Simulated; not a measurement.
# MgO: electron bands

MgO, hexagonal, space group P6₃/mmc (No. 194); a = 3.494 Å and c = 4.194 Å. The plot shows bands computed with LDA (a plane-wave cutoff of 420 eV and 9 × 9 × 6 k-points). Dots are the computed points. Zero is the top of the valence band.

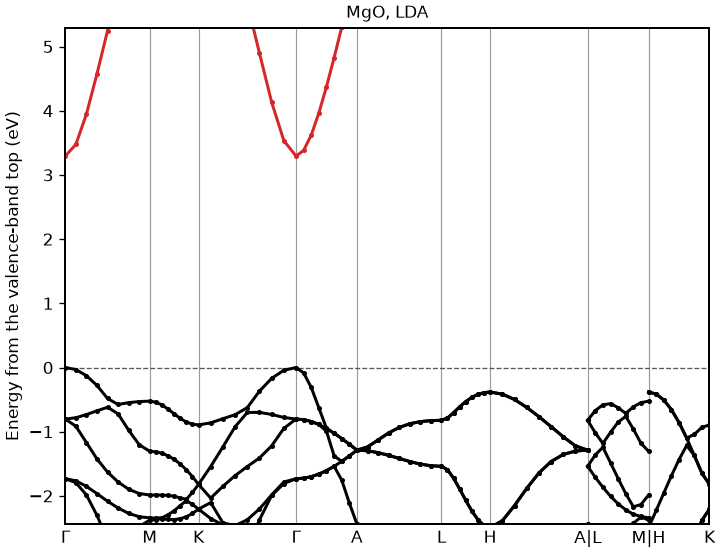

## Read from the plot

1. Where on the path does the valence band peak?
2. Where does the lowest empty state lie?
3. Is the gap on this path direct, and how large is it?

## Answers

1. At Γ.
2. At Γ.
3. Direct, 3.29 eV.

LDA as a rule gives too small a gap, so the measured one is probably larger. This is not the usual form of MgO, which has the space group Fm3̄m.

Measured cost of the runs behind these results (LDA, MgO, 4 atoms, k-mesh 9×9×6, cutoff 420 eV), all on 2 threads of Arm Neoverse N1, shared host:

| run | dense mesh | wall time |
| --- | --- | --- |
| SCF | – | 2.1 s |
| SCF, dense-mesh levels and bands, from a saved state | 21×21×14 | 14 s |
